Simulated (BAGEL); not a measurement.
**AsH3 (arsine): HF/6-31G(d) (density fitting with qzvpp-jkfit, spherical functions)**

Aim: the vertical ionisation energy of AsH3 (arsine) at HF/6-31G* (density fitting with qzvpp-jkfit, spherical functions), from 2 runs. 

The results are computed with BAGEL 1.2.2.

8 further runs of the same task are left out: 1 that didn't finish, 7 set aside as unsound or not needed. Runs told in other sessions of the task aren't counted.

**The experiment to reproduce.**

NIST CCCBDB quotes, for the gas: dipole moment 0.2 D.

How close the calculation comes is told below.

## 1. The molecule

AsH3: 4 atoms, total charge 0, spin state singlet. As SMILES, `[AsH3]`. The shape is that of a PBE0-D4/def2-TZVP optimisation.

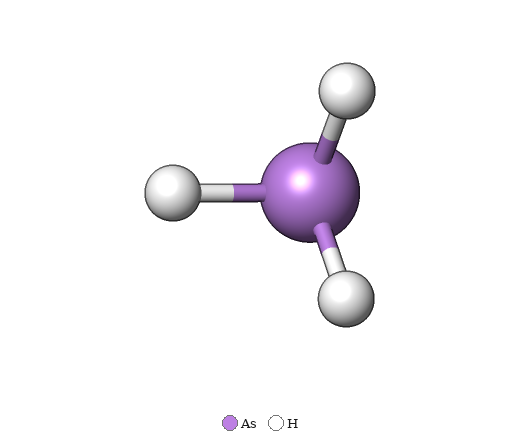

Viewed from a chosen angle; arsenic purple, hydrogen white.

## 2. The energy at HF/6-31G(d) (density fitting with qzvpp-jkfit, spherical functions)

Contents of input.json:

```json
{ "bagel" : [

{
  "title" : "molecule",
  "basis" : "6-31gs.json",
  "df_basis" : "qzvpp-jkfit",
  "angstrom" : "true",
  "geometry" : [
    { "atom" : "As", "xyz" : [      -0.215800,       0.487600,      -0.346000 ] },
    { "atom" : "H", "xyz" : [       0.349900,       0.630300,       1.059400 ] },
    { "atom" : "H", "xyz" : [      -1.068000,      -0.705500,       0.061100 ] },
    { "atom" : "H", "xyz" : [       0.933900,      -0.412500,      -0.774500 ] }
  ]
},

{
  "title" : "hf"
},

{
  "title" : "print",
  "file" : "orbitals.molden",
  "orbitals" : "true"
}

]}
```

The basis set 6-31G* is read from a file made from the Basis Set Exchange's data (not shown).

Command:

```bash
$ BAGEL_NUM_THREADS=1 BAGEL input.json > input.out
```

The log of the run:

```text
* using 1 threads per process

  ===============================================================
  ===============================================================

  *** Geometry ***

  { "atom" : "As", "xyz" : [     -0.407803,      0.921430,     -0.653845 ] },
  { "atom" : "H", "xyz" : [      0.661215,      1.191094,      2.001976 ] },
  { "atom" : "H", "xyz" : [     -2.018228,     -1.333202,      0.115462 ] },
  { "atom" : "H", "xyz" : [      1.764815,     -0.779512,     -1.463593 ] },

  Number of auxiliary basis functions:      320

  Since a DF basis is specified, we compute 2- and 3-index integrals:
    o Being stored without compression. Storage requirement is 0.004 GB

  Number of basis functions:       38
  Number of electrons      :       36

    * METHOD: MOLECULE                             0.16

  *** RHF ***

  === Nuclear Repulsion ===
    35.1531779366

      * DIIS with orbital gradients will be used.

  === RHF iteration (6-31gs.json) ===
      0      -2235.60667004          0.01067866           0.02
      1      -2235.62451643          0.00422455           0.02
      2      -2235.62650301          0.00153098           0.02
      3      -2235.62690202          0.00020452           0.02
      4      -2235.62691967          0.00004262           0.02
      5      -2235.62692060          0.00000535           0.02
      6      -2235.62692062          0.00000119           0.02
      7      -2235.62692062          0.00000013           0.02
      8      -2235.62692062          0.00000003           0.02
      9      -2235.62692062          0.00000001           0.02
    * SCF iteration converged.

    * Permanent dipole moment:
           (   -0.065016,     0.146973,    -0.104285) a.u.

    * METHOD: HF                                   0.43

    * METHOD: PRINT                                0.01

  ===============================================================
```

Wall time 1 s (1 thread of Intel Xeon Platinum 8259CL at 2.50GHz (Skylake/Cascade Lake), shared host); peak memory 0.079 GiB.

## 3. The doublet cation, same level

input.json, as its differences from that of step 2:

```diff
@@ -16,3 +16,5 @@
 {
-  "title" : "hf"
+  "title" : "uhf",
+  "charge" : 1,
+  "nopen" : 1
 },
```

The basis set 6-31G* is read from a file made from the Basis Set Exchange's data (not shown).

Command:

```bash
$ BAGEL_NUM_THREADS=1 BAGEL input.json > input.out
```

The log of the run:

```text
* using 1 threads per process

  ===============================================================
  ===============================================================

  *** Geometry ***

  { "atom" : "As", "xyz" : [     -0.407803,      0.921430,     -0.653845 ] },
  { "atom" : "H", "xyz" : [      0.661215,      1.191094,      2.001976 ] },
  { "atom" : "H", "xyz" : [     -2.018228,     -1.333202,      0.115462 ] },
  { "atom" : "H", "xyz" : [      1.764815,     -0.779512,     -1.463593 ] },

  Number of auxiliary basis functions:      320

  Since a DF basis is specified, we compute 2- and 3-index integrals:
    o Being stored without compression. Storage requirement is 0.004 GB

  Number of basis functions:       38
  Number of electrons      :       36

    * METHOD: MOLECULE                             0.12

  *** Open-shell HF ***

  === Nuclear Repulsion ===
    35.1531779366

      * DIIS with orbital gradients will be used.

  === UHF iteration (6-31gs.json) ===
      0      -2235.23966483          0.01980968           0.03
      1      -2235.27671355          0.00623043           0.03
      2      -2235.27944799          0.00213788           0.03
      3      -2235.27986456          0.00099795           0.03
      4      -2235.27991587          0.00023364           0.03
      5      -2235.27992319          0.00005724           0.03
      6      -2235.27992451          0.00002438           0.03
      7      -2235.27992520          0.00001019           0.03
      8      -2235.27992551          0.00000373           0.04
      9      -2235.27992558          0.00000124           0.03
     10      -2235.27992559          0.00000027           0.04
     11      -2235.27992559          0.00000010           0.04
     12      -2235.27992559          0.00000001           0.04
     13      -2235.27992559          0.00000000           0.04
    * SCF iteration converged.

    * S^2 (UHF) is 0.7534

    * Permanent dipole moment:
           (   -0.022632,     0.051140,    -0.036280) a.u.

    * METHOD: UHF                                  0.66

    * METHOD: PRINT                                0.01

  ===============================================================
```

Wall time 1.1 s (1 thread of Intel Xeon Platinum 8259CL at 2.50GHz (Skylake/Cascade Lake), shared host); peak memory 0.14 GiB.

## 4. What came out

At HF/6-31G* (density fitting with qzvpp-jkfit, spherical functions):

| quantity | value |
| --- | --- |
| singlet AsH3: total energy | -2235.62692 Eh |
| singlet AsH3: dipole moment | 0.49 D |
| singlet AsH3: HOMO energy | -10.35 eV |
| singlet AsH3: LUMO energy | 4.04 eV |
| singlet AsH3: HOMO–LUMO gap | 14.39 eV |
| doublet cation: total energy | -2235.27993 Eh |
| doublet cation: ⟨S²⟩ | 0.753 |
| vertical ionisation energy (to the doublet cation) | 9.442 eV |

What this shows: Removing an electron at fixed nuclei costs 9.44 eV (218 kcal/mol). The negative HOMO energy of the first species, 10.35 eV, lies 0.91 eV above that difference. At HF/6-31G*: Experiment gives 0.20 D for the dipole moment (NIST CCCBDB), so the computed value is 0.29 D (143 %) too high.
